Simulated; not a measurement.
# Ru_Al in AlH₃ by PBEsol and r²SCAN

Ru on an Al site (Ru_Al) in AlH₃ (R3̄c), in a supercell of 64 atoms, run with PBEsol and with r²SCAN, both on PBEsol geometries, the first with 2 × 2 × 2 k-points, the second with the zone centre alone. Chemical potentials are those of the pure elements in each functional. For Al that is the Al-rich limit. Other conditions shift all charge states alike, by an amount that depends on the compounds of Ru too. Each panel has its own valence edge at zero. The table lists the levels that lie inside the gap in both.

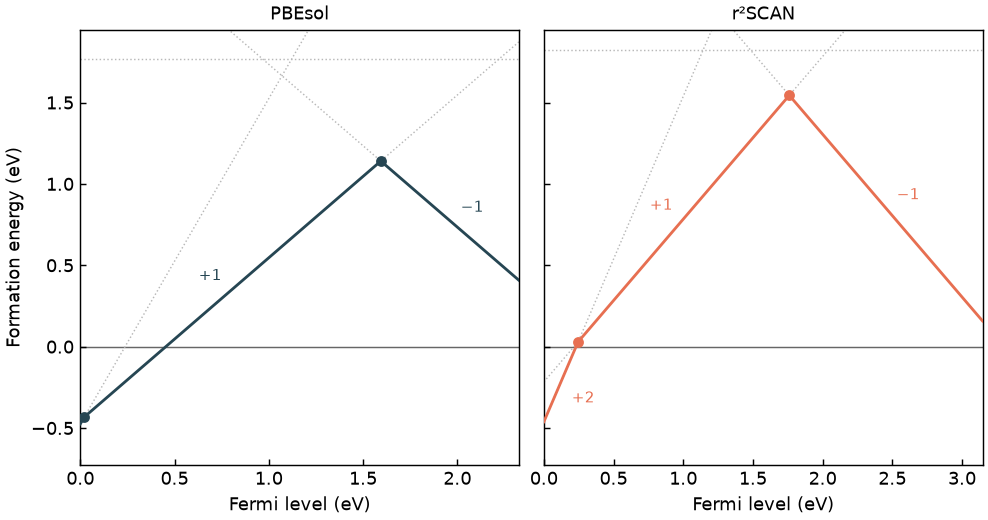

| level above the valence edge (eV) | PBEsol | r²SCAN |
| --- | --- | --- |
| ε(+1/−1) | 1.59 | 1.76 |
| gap | 2.33 | 3.15 |

The gap opens from 2.33 eV in PBEsol to 3.15 eV in r²SCAN. Through the gap the lowest state goes +2 → +1 → −1 in both. ε(+1/−1) moves up by 0.17 eV, counted from each one's valence edge. The k-points differ too, so differences of a tenth of an eV needn't come from the functional. Charge states from +2 to −1 were run. Levels within about 0.2 eV of a band edge can't be told from shallow ones in a cell of 64 atoms. Where a line runs below zero the crystal would take up the defect until the Fermi level has moved. Dotted lines continue the other charge states. The host's structure is taken as given; whether AlH₃ has it at room conditions isn't tested.

Unless a measurement is named, the values are calculated.

Wall times in the study that this comes from, which may hold more runs than are used here, all on 2 threads of Arm Neoverse V2, shared host:

| run | level | formula | atoms | charge | k-mesh | cutoff | runs | wall time |
| --- | --- | --- | --- | --- | --- | --- | --- | --- |
| cell relaxation | PBEsol | AlH3 | 8 | 0 | 8×8×8 | 420 eV | 1 | 7.1 s |
| DFPT phonons | PBEsol | AlH3 | 8 | 0 | 7×7×7 | 420 eV | 1 | 50 s |
| relaxation of atoms | PBEsol | Al15H48Ru | 64 | -1 to +1 | 1×1×1 | 420 eV | 2 | 17 to 60 s each |
| relaxation of atoms | PBEsol, spin-polarised | Al15H48Ru | 64 | -1 to +2 | 1×1×1 | 420 eV | 9 | 67 s to 2.7 min each |
| relaxation of atoms and bands | PBEsol | AlH3 | 8 | 0 | 2×2×2 | 420 eV | 1 | 3.1 s |
| SCF, from a saved state | PBEsol | Al15H48Ru | 64 | -1 to +1 | 2×2×2 | 420 eV | 2 | 27 to 28 s each |
| SCF and fields at the nuclei, from a saved state | PBEsol, spin-polarised | Al15H48Ru | 64 | -1 to +2 | 2×2×2 | 420 eV | 9 | 66 to 76 s each |
| SCF and bands | PBEsol | AlH3 | 8 | 0 | 4×4×4 | 420 eV | 1 | 2.6 s |
| place-levels (post-processing) | PBEsol | Al15H48Ru | 64 | 0 | – | – | 1 | 0.64 s |
| SCF | r2SCAN | Al15H48Ru | 64 | -1 to +1 | 1×1×1 | 500 eV | 2 | 13 to 14 s each |
| SCF and fields at the nuclei | r2SCAN, spin-polarised | Al15H48Ru | 64 | -1 to +2 | 1×1×1 | 500 eV | 9 | 60 to 66 s each |
| SCF and bands | r2SCAN | AlH3 | 8 | 0 | 2×2×2 | 500 eV | 1 | 5.3 s |
| place-levels (post-processing) | r2SCAN | Al15H48Ru | 64 | 0 | – | – | 1 | 0.54 s |

Each time is that of one step. Some steps read the files of earlier runs, which need not all be listed here.
